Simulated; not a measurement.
# MgZrF₆: crystal structure

MgZrF₆ in the cubic space group Fm3̄m; a = 7.988 Å. This is the relaxed structure, by PBEsol.

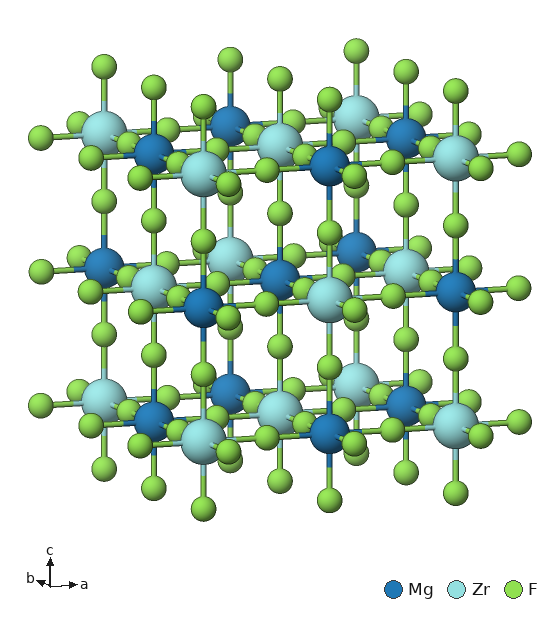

Atoms beyond the cell are drawn where they complete the neighbours of those inside.

## Read from the plot

1. How many F atoms surround each Mg, and how are they arranged?
2. How many F atoms surround each Zr, and how are they arranged?
3. And seen from F: to which atoms is it bound?

## Answers

1. Six F, at the corners of a regular octahedron, 1.99 Å away.
2. Six F, at the corners of a regular octahedron, 2.01 Å away.
3. To one Mg and one Zr.

The structure is taken as given: this run doesn't tell whether it is the form that the compound takes at room conditions.

Cost of the run (cell relaxation, PBEsol, MgZrF6, 8 atoms, k-mesh 6×6×6, cutoff 420 eV): 16 s of wall time on 1 thread of Arm Neoverse V2, shared host.
